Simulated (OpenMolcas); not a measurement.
# Mn⁴⁺ among point charges: CASSCF and CASPT2 levels and susceptibility

How does a field of 4 point charges split the states of Mn⁴⁺, and what χT follows?

Program: OpenMolcas 26.06. Level of theory: state-averaged CASSCF and CASPT2, spin-orbit coupling by RASSI with atomic mean-field integrals. These are calculated values, not measurements, unless marked.

## Step 1: What is computed

* Species: Mn⁴⁺ (manganese, Z = 25, 21 electrons)
* Basis: ANO-RCC-VDZP [5s4p2d1f], 34 functions
* Scalar Hamiltonian: DKH2, point nucleus
* Inactive shells: 1s 2s 2p 3s 3p
* Active space: 3 electrons in 5 orbitals (3d)
* Some configurations of this space: 3d³
* Orbitals: optimised for each spin and parity, averaged over all roots

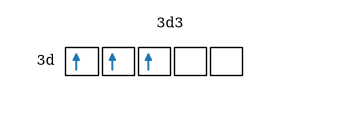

Occupation of the outer shells (arrows by Hund's rule).

The ion sits among 4 point charges of -1.5 e arranged as a square (D4h), 1.8 Å from the ion.

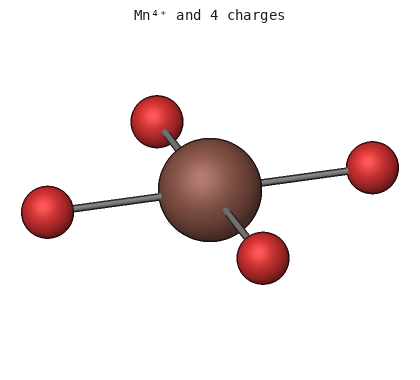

The ion and the point charges (red).

Each step is its own input file, run in one work folder so that later steps find the files of earlier ones. Labels, J, g values, rates, χT and fits are worked out afterwards by a script from the matrices that RASSI stores. The input lists half of the charges; inversion (Group=XYZ) makes the rest.

## Step 2: Basis and integrals

File a.inp:

```
&GATEWAY
Coord
1

Mn 0.0 0.0 0.0
Basis=ANO-RCC-VDZP
Group=XYZ
NoMove
AngMom=0.0 0.0 0.0
AMFI
XField
2 Angstrom 0
1.800000 0.000000 0.000000 -1.500000
0.000000 1.800000 0.000000 -1.500000
&SEWARD
```

The run is started by

```bash
> OMP_NUM_THREADS=1 MOLCAS_MEM=1689 MOLCAS_PROJECT=a pymolcas a.inp > a.log
```

The program printed:

```text
Basis set label: MN.ANO-RCC...5S4P2D1F.

      Electronic valence basis set:
      ------------------
      Associated Effective Charge  25.000000 au
      Associated Actual Charge     25.000000 au
      Nuclear Model: Point charge

      Shell  nPrim  nBasis  Cartesian Spherical Contaminant
         s      21       5        X
         p      15       4        X
         d      10       2                 X
         f       6       1                 X
                  Relativistic Douglas-Kroll-Hess integrals:
                    - DKH order of Hamiltonian: 2
                    - DKH order of Properties : 0
                  Atomic mean-field integrals
```

## Step 3: Reference wave functions, quartets of even parity, 10 roots

File a.inp:

```
&RASSCF
FileOrb=start.orb
Symmetry=1
Spin=4
nActEl=3 0 0
Inactive=3 6
Ras2=5 0
CIRoot=10 10 1
SDav=10
CIMx=300
Iter=120 100
PrWF=0.3
OrbListing=Nothing
MaxOrb=0
>>> COPY $Project.JobIph JOB001
```

start.orb holds the contracted functions of the basis, ordered by shell, or the orbitals of the step before.

The program printed, cut to the lines that bear on the results:

```text
[...]
      Number of active orbitals                  5
[...]
      Spin quantum number                      1.5
[...]
      Active orbitals                            5   0
[...]
      Number of CSFs                            10
      Number of root(s) required                10
[...]
      Convergence after  9 iterations
[...]
      Natural orbitals and occupation numbers for root  1
      sym 1:   1.000000   0.813995   0.813995   0.186005   0.186005
      Natural orbitals and occupation numbers for root  2
      sym 1:   1.000000   0.186005   0.813995   0.813995   0.186005
      Natural orbitals and occupation numbers for root  3
      sym 1:   1.000000   1.000000   0.000000   1.000000   0.000000
::    RASSCF root number  1 Total energy:  -1160.62585577
::    RASSCF root number  2 Total energy:  -1160.62585577
::    RASSCF root number  3 Total energy:  -1160.62293901
[...]
::    RASSCF root number  7 Total energy:  -1160.60759745
::    RASSCF root number  8 Total energy:  -1160.53958593
::    RASSCF root number  9 Total energy:  -1160.50111991
::    RASSCF root number 10 Total energy:  -1160.50111991
```

## Step 4: Reference wave functions, doublets of even parity, 40 roots

File a.inp:

```
&RASSCF
FileOrb=start.orb
Symmetry=1
Spin=2
nActEl=3 0 0
Inactive=3 6
Ras2=5 0
CIRoot=40 40 1
SDav=40
CIMx=300
Iter=120 100
PrWF=0.3
OrbListing=Nothing
MaxOrb=0
>>> COPY $Project.JobIph JOB002
```

The program printed, cut to the lines that bear on the results:

```text
[...]
      Number of active orbitals                  5
[...]
      Spin quantum number                      0.5
[...]
      Active orbitals                            5   0
[...]
      Number of CSFs                            40
      Number of root(s) required                40
[...]
      Convergence after  7 iterations
[...]
      Natural orbitals and occupation numbers for root  1
      sym 1:   0.860937   0.552023   0.232277   0.493828   0.860937
      Natural orbitals and occupation numbers for root  2
      sym 1:   0.732646   0.586742   0.211752   0.559137   0.909724
      Natural orbitals and occupation numbers for root  3
      sym 1:   0.909724   0.559137   0.211752   0.732646   0.586742
::    RASSCF root number  1 Total energy:  -1160.53412680
::    RASSCF root number  2 Total energy:  -1160.53336777
::    RASSCF root number  3 Total energy:  -1160.53336777
[...]
::    RASSCF root number 27 Total energy:  -1160.45273384
::    RASSCF root number 28 Total energy:  -1160.45273384
::    RASSCF root number 29 Total energy:  -1160.40205653
::    RASSCF root number 30 Total energy:  -1160.39787561
```

## Step 5: RASSI: spin-orbit coupling between the states

File a.inp:

```
&RASSI
NrOfJobIphs=2 10 40
1 2 3 4 5 6 7 8 9 10
1 2 3 4 5 6 7 8 9 10 11 12 13 14 15 16 17 18 19 20 21 22 23 24 25 26 27
28 29 30 31 32 33 34 35 36 37 38 39 40
IphNames
JOB001
JOB002
EJob
SpinOrbit
DIPRint=1.0
SOCoupling=1000.0
Subsets=2
Property=9
'ANGMOM' 1 'ANGMOM' 2 'ANGMOM' 3 'MLTPL  1' 1 'MLTPL  1' 2 'MLTPL  1' 3
'AMFI' 1 'AMFI' 2 'AMFI' 3
SOProperty=3
'ANGMOM' 1 'ANGMOM' 2 'ANGMOM' 3
```

The run is started by

```bash
> OMP_NUM_THREADS=1 MOLCAS_MEM=1689 MOLCAS_PROJECT=a pymolcas a.inp > a.log
```

The program printed:

```text
SPIN-FREE ENERGIES:
  (Shifted by EMIN (a.u.) =      -1160.6258557743)

 SF State       Relative EMIN(au)   Rel lowest level(eV)    D:o, cm**(-1)      L_eff

     1             0.0000000000        0.0000000000              0.0000         3.0
     2             0.0000000000        0.0000000000              0.0000         3.0
     3             0.0029167598        0.0793690766            640.1548         3.0
     4             0.0106089345        0.2886838139           2328.3920         2.7
     5             0.0167345596        0.4553705661           3672.8113         3.0
     6             0.0182583258        0.4968343560           4007.2393         3.0
     7             0.0182583258        0.4968343560           4007.2393         3.0
     8             0.0862698413        2.3475219741          18934.0416         1.5
    11             0.0917289707        2.4960724514          20132.1820         4.0
    12             0.0924880013        2.5167267270          20298.7700         3.9
    13             0.0924880013        2.5167267270          20298.7700         3.9
    14             0.0955849012        2.6009976656          20978.4610         4.1
    15             0.0991510688        2.6980380307          21761.1443         4.0
    16             0.1011765480        2.7531541255          22205.6856         4.3
    17             0.1011765480        2.7531541255          22205.6856         4.3
    18             0.1022746516        2.7830350465          22446.6914         4.8
    19             0.1077820452        2.9328988633          23655.4246         4.6
    20             0.1077820452        2.9328988633          23655.4246         4.6
    21             0.1088652468        2.9623742799          23893.1599         4.1
    22             0.1092995801        2.9741930896          23988.4850         4.1
    23             0.1119695067        3.0468454950          24574.4662         4.0
    24             0.1151426738        3.1331917710          25270.8959         4.4
    25             0.1182031076        3.2164704154          25942.5835         1.8
    26             0.1182031076        3.2164704154          25942.5835         1.8
     9             0.1247358606        3.3942356823          27376.3570         1.1
    10             0.1247358606        3.3942356823          27376.3570         1.1
    27             0.1306510248        3.5551954997          28674.5855         3.0
    28             0.1345654746        3.6617131040          29533.7079         3.3
    29             0.1367789661        3.7219452762          30019.5132         4.7
    30             0.1367789661        3.7219452762          30019.5132         4.7
    31             0.1432738674        3.8986805455          31444.9792         1.5
    32             0.1507795243        4.1029198725          33092.2805         4.1
    33             0.1551090850        4.2207332225          34042.5093         2.8
    34             0.1551090850        4.2207332225          34042.5093         2.8
    35             0.1575841698        4.2880837103          34585.7276         4.8
    36             0.1695793761        4.6144899027          37218.3711         3.3
    37             0.1731219340        4.7108878130          37995.8726         4.7
    38             0.1731219340        4.7108878130          37995.8726         4.7
    39             0.2237992447        6.0898876886          49118.2567         3.0
    40             0.2279801662        6.2036563589          50035.8629         3.0
Eigenvalues of complex Hamiltonian:
   -----------------------------------
  (Shifted by EMIN (a.u.) =      -1160.6258557743)

 SO State       Relative EMIN(au)   Rel lowest level(eV)    D:o, cm**(-1)     J-value

     1            -0.0030126410        0.0000000000              0.0000         1.3
     2            -0.0030126410        0.0000000000              0.0000         1.3
     3            -0.0013455620        0.0453635299            365.8815         1.9
     4            -0.0013455620        0.0453635299            365.8815         1.9
     5             0.0000187659        0.0824887841            665.3169         1.7
     6             0.0000187659        0.0824887841            665.3169         1.7
     7             0.0021756949        0.1411818135           1138.7081         1.9
     8             0.0021756949        0.1411818135           1138.7081         1.9
     9             0.0031408019        0.1674437122           1350.5246         3.0
    10             0.0031408019        0.1674437122           1350.5246         3.0
    11             0.0034803479        0.1766832298           1425.0464         3.3
    12             0.0034803479        0.1766832298           1425.0464         3.3
    13             0.0098856349        0.3509799686           2830.8444         2.6
    14             0.0098856349        0.3509799686           2830.8444         2.6
    15             0.0101795711        0.3589783789           2895.3559         2.6
    16             0.0101795711        0.3589783789           2895.3559         2.6
    17             0.0153411666        0.4994325488           4028.1952         2.1
    18             0.0153411666        0.4994325488           4028.1952         2.1
    19             0.0162002123        0.5228083727           4216.7339         2.3
    20             0.0162002123        0.5228083727           4216.7339         2.3
    21             0.0180646054        0.5735410931           4625.9209         3.0
    22             0.0180646054        0.5735410931           4625.9209         3.0
    23             0.0188510226        0.5949405945           4798.5195         3.3
    24             0.0188510226        0.5949405945           4798.5195         3.3
    25             0.0193296626        0.6079650531           4903.5688         3.8
    26             0.0193296626        0.6079650531           4903.5688         3.8
    27             0.0201178765        0.6294134446           5076.5618         3.9
    28             0.0201178765        0.6294134446           5076.5618         3.9
    29             0.0860036856        2.4222576463          19536.8255         1.9
    30             0.0860036856        2.4222576463          19536.8255         1.9
    31             0.0860658695        2.4239497547          19550.4732         2.2
    32             0.0860658695        2.4239497547          19550.4732         2.2
    33             0.0907497965        2.5514059018          20578.4764         3.4
    34             0.0907497965        2.5514059018          20578.4764         3.4
    35             0.0922181649        2.5913622417          20900.7460         4.3
    36             0.0922181649        2.5913622417          20900.7460         4.3
    37             0.0924264803        2.5970307939          20946.4660         3.5
    38             0.0924264803        2.5970307939          20946.4660         3.5
    39             0.0950099318        2.6673300899          21513.4680         3.8
    40             0.0950099318        2.6673300899          21513.4680         3.8
    41             0.0994681210        2.7886435987          22491.9275         3.5
Weights of the five most important spin-orbit-free states for each spin-orbit state.

 SO State  Total energy (au)           Spin-free states, spin, and weights
 -------------------------------------------------------------------------------------------------------
    1        -0.003013       1 1.5  0.4626    2 1.5  0.4626    3 1.5  0.0701    7 1.5  0.0013    6 1.5  0.0013
    2        -0.003013       1 1.5  0.4626    2 1.5  0.4626    3 1.5  0.0701    7 1.5  0.0013    6 1.5  0.0013
    3        -0.001346       2 1.5  0.4647    1 1.5  0.4647    3 1.5  0.0661    4 1.5  0.0024    5 1.5  0.0008
    4        -0.001346       1 1.5  0.4647    2 1.5  0.4647    3 1.5  0.0661    4 1.5  0.0024    5 1.5  0.0008
    5         0.000019       1 1.5  0.3924    2 1.5  0.3924    3 1.5  0.2047    4 1.5  0.0058    6 1.5  0.0015
    6         0.000019       2 1.5  0.3924    1 1.5  0.3924    3 1.5  0.2047    4 1.5  0.0058    6 1.5  0.0015
    7         0.002176       2 1.5  0.4899    1 1.5  0.4899    4 1.5  0.0089    6 1.5  0.0045    7 1.5  0.0045
    8         0.002176       2 1.5  0.4899    1 1.5  0.4899    4 1.5  0.0089    7 1.5  0.0045    6 1.5  0.0045
    9         0.003141       3 1.5  0.7667    2 1.5  0.1037    1 1.5  0.1037    5 1.5  0.0223    6 1.5  0.0010
   10         0.003141       3 1.5  0.7667    2 1.5  0.1037    1 1.5  0.1037    5 1.5  0.0223    6 1.5  0.0010
   11         0.003480       3 1.5  0.8534    1 1.5  0.0671    2 1.5  0.0671    7 1.5  0.0043    6 1.5  0.0043
   12         0.003480       3 1.5  0.8534    1 1.5  0.0671    2 1.5  0.0671    7 1.5  0.0043    6 1.5  0.0043
```

These steps took 8.4 s in all on 1 thread of Arm Neoverse V2, shared host.

States without spin-orbit coupling:

```
state  degeneracy  E (cm-1)  free-ion L (%)
   4E           2         0          F (99)
  4B1           1       640         F (100)
  4A2           1      2328          F (81)
  4B2           1      3673         F (100)
   4E           2      4007          F (97)
  4A2           1     18934          P (81)
  2A1           1     20132          G (95)
   2E           2     20299          G (88)
  2B2           1     20978          G (80)
  2B1           1     21761          G (98)
   2E           2     22206          G (67)
  2A2           1     22447          H (85)
   2E           2     23655          H (68)
  2A1           1     23893          G (89)
  2A2           1     23988          G (75)
  2B2           1     24574          H (55)
  2B1           1     25271          H (71)
   2E           2     25943          P (76)
   4E           2     27376          P (96)
  2B1           1     28675          D (74)
  2B2           1     29534          D (61)
   2E           2     30020          H (80)
  2A2           1     31445          P (89)
  2A1           1     33092          H (60)
```

With spin-orbit coupling:

| E (cm-1) | Degeneracy | Label | 2S+1 | g |
| --- | --- | --- | --- | --- |
| 0.0 | 2 | E3/2 | 4 | 0.85 1.24 1.24 |
| 365.9 | 2 | E3/2 | 4 | 2.47 2.47 2.81 |
| 665.3 | 2 | E1/2 | 4 | 0.05 0.05 6.31 |
| 1139 | 2 | E1/2 | 4 | 0.07 0.07 10.31 |
| 1351 | 2 | E1/2 | 4 | 0.20 0.20 5.24 |
| 1425 | 2 | E3/2 | 4 | 1.70 5.08 5.08 |
| 2831 | 2 | E1/2 | 4 | 1.98 2.77 2.77 |
| 2895 | 2 | E3/2 | 4 | 0.14 0.14 5.75 |
| 4028 | 2 | E3/2 | 4 | 2.12 2.39 2.39 |
| 4217 | 2 | E1/2 | 4 | 0.59 0.59 5.49 |
| 4626 | 2 | E1/2 | 4 | 2.11 2.11 4.68 |
| 4799 | 2 | E3/2 | 4 | 2.32 4.09 4.09 |
| 4904 | 2 | E1/2 | 4 | 1.93 2.90 2.90 |
| 5077 | 2 | E3/2 | 4 | 1.96 5.69 5.69 |
| 19537 | 2 | E3/2 | 4 | 0.00 0.00 5.99 |
| 19550 | 2 | E1/2 | 4 | 2.00 3.93 3.93 |
| 20578 | 2 | E1/2 | 2 | 1.10 2.98 2.98 |
| 20901 | 2 | E1/2 | 2 | 0.57 4.91 4.91 |
| 20946 | 2 | E3/2 | 2 | 0.07 0.07 3.39 |
| 21513 | 2 | E3/2 | 2 | 0.14 1.55 1.55 |
| 22492 | 2 | E3/2 | 2 | 2.06 2.06 3.88 |
| 22559 | 2 | E3/2 | 2 | 0.64 0.64 2.25 |
| 23155 | 2 | E1/2 | 2 | 0.34 2.87 2.87 |
| 23202 | 2 | E1/2 | 2 | 1.52 1.52 4.38 |

The table of states holds 24 of 37 computed; the rest, higher up, is left out. Principal g values are given for doublets only; a zero marks a field direction without first-order Zeeman splitting.

Powder χT (cm³ K/mol): 0.12 at 2 K, 0.13 at 5 K, 0.13 at 10 K, 0.15 at 20 K, 0.20 at 50 K, 0.29 at 100 K, 0.38 at 150 K, 0.49 at 200 K, 0.60 at 250 K, 0.72 at 300 K.

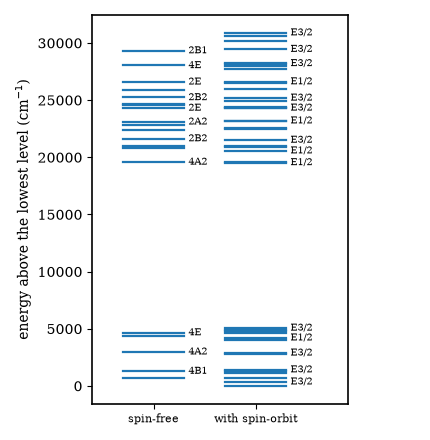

The states in the field without (left) and with (right) spin-orbit coupling.

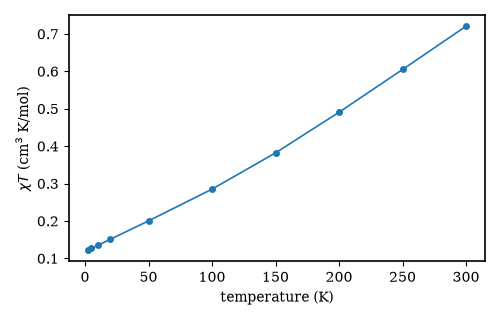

χT against temperature.

Orbitals of the lowest block (energies include the constant potential of the surroundings):

```
shell     space  energy (hartree)  mean occupation  ⟨r²⟩ (bohr²)
   1s  inactive         -242.9288            2.000       0.00495
   2s  inactive          -30.0351            2.000        0.0909
   2p  inactive          -25.3893            6.000        0.0744
   3s  inactive           -4.2360            2.000         0.817
   3p  inactive           -2.8156            6.000         0.896
   3d      RAS2                              3.000          1.15
```

## Step 6: CASPT2: IPEA 0.25, imaginary shift 0.1 (closed shells correlated: 3s 3p)

File a.inp:

```
>>> COPY JOB001 $Project.JobIph
&CASPT2
Multistate=10 1 2 3 4 5 6 7 8 9 10
NoMult
Frozen=2 3
IPEA=0.25
Imaginary=0.1
MaxIter=60
WThr=0.0 0.3 0.05
PrWF=0.5
NoMix
>>> COPY JOB002 $Project.JobIph
&CASPT2
Multistate=40 1 2 3 4 5 6 7 8 9 10 11 12 13 14 15 16 17 18 19 20 21 22
23 24 25 26 27 28 29 30 31 32 33 34 35 36 37 38 39 40
NoMult
Frozen=2 3
IPEA=0.25
Imaginary=0.1
MaxIter=60
WThr=0.0 0.3 0.05
PrWF=0.5
NoMix
```

The run is started by

```bash
> OMP_NUM_THREADS=1 MOLCAS_MEM=1689 MOLCAS_PROJECT=a pymolcas a.inp > a.log
```

The program printed, cut to the lines that bear on the results:

```text
[...]
      Active orbitals                            5   0
[...]
      E2 (Variational):          -0.2305438006
      Total energy:           -1160.8563995749
[...]
::    CASPT2 Root  1     Total energy:  -1160.85639957
::    CASPT2 Root  2     Total energy:  -1160.85639958
[...]
::    CASPT2 Root 27     Total energy:  -1160.68656149
::    CASPT2 Root 28     Total energy:  -1160.68656149
::    CASPT2 Root 29     Total energy:  -1160.65308110
::    CASPT2 Root 30     Total energy:  -1160.64829293
```

This run: 2.4 s of run time, 1 thread of Arm Neoverse V2, shared host.

SS-CASPT2: lowest energy less the reference's lowest, -0.2305 hartree; reference weights 0.960 to 0.968.

States without spin-orbit coupling:

```
state  degeneracy  E (cm-1)  free-ion L (%)
   4E           2         0          F (99)
  4B1           1      1289         F (100)
  4A2           1      1482          F (81)
   4E           2      3851          F (97)
  4B2           1      4446         F (100)
  4A2           1     16498          P (81)
  2A1           1     18117          G (95)
   2E           2     18206          G (88)
  2B1           1     19751          G (98)
  2B2           1     19817          G (80)
   2E           2     20679          G (67)
  2A2           1     21376          H (85)
  2A1           1     22337          G (89)
  2B2           1     22342          H (55)
  2A2           1     22426          G (75)
   2E           2     22552          H (68)
   2E           2     22752          P (76)
  2B1           1     23519          H (71)
   4E           2     24997          P (96)
  2B1           1     25153          D (74)
  2B2           1     26523          D (61)
  2A2           1     28496          P (89)
   2E           2     28818          H (80)
   2E           2     30501          D (67)
```

With spin-orbit coupling:

```csv
E (cm-1),Degeneracy,Label,2S+1,g
0,2,E3/2,4,0.77 0.88 0.88
360,2,E3/2,4,1.74 1.74 2.90
700,2,E1/2,4,0.04 0.04 6.38
1100,2,E1/2,4,0.30 0.30 9.96
1900,2,E1/2,4,0.00 0.00 5.01
1980,2,E3/2,4,1.44 4.48 4.48
2030,2,E1/2,4,2.16 3.24 3.24
2050,2,E3/2,4,0.21 0.21 5.61
4280,2,E3/2,4,1.52 2.06 2.06
4360,2,E1/2,4,0.55 2.06 2.06
4470,2,E1/2,4,2.81 2.81 2.84
4610,2,E3/2,4,2.79 3.90 3.90
5240,2,E1/2,4,0.22 0.22 6.13
5360,2,E3/2,4,2.19 5.68 5.68
17070,2,E3/2,4,0.00 0.00 5.98
17090,2,E1/2,4,2.00 3.94 3.94
18500,2,E1/2,2,0.85 3.28 3.28
18840,2,E3/2,2,0.36 0.36 3.45
18860,2,E1/2,2,0.77 5.20 5.20
20130,2,E3/2,2,0.91 0.91 1.66
20630,2,E3/2,2,0.38 0.38 5.31
21010,2,E3/2,2,0.89 0.89 2.23
21640,2,E1/2,2,0.01 0.01 5.08
22010,2,E1/2,2,0.43 1.15 1.15
```

Powder χT (cm³ K/mol): 0.07 at 2 K, 0.08 at 5 K, 0.09 at 10 K, 0.11 at 20 K, 0.17 at 50 K, 0.28 at 100 K, 0.40 at 150 K, 0.51 at 200 K, 0.63 at 250 K, 0.75 at 300 K.

## Step 7: The methods side by side

A. CASSCF
B. SS-CASPT2, IPEA 0.25, imaginary shift 0.1 (closed shells correlated: 3s 3p)

```
method  ground state  first state of that spin (cm-1)  first gap with spin-orbit (cm-1)  χT at 300 K
     A            4E                        4B1 640.2                             365.9         0.72
     B            4E                         4B1 1289                             364.5         0.75
```

(Continued in part 2 of 2.)
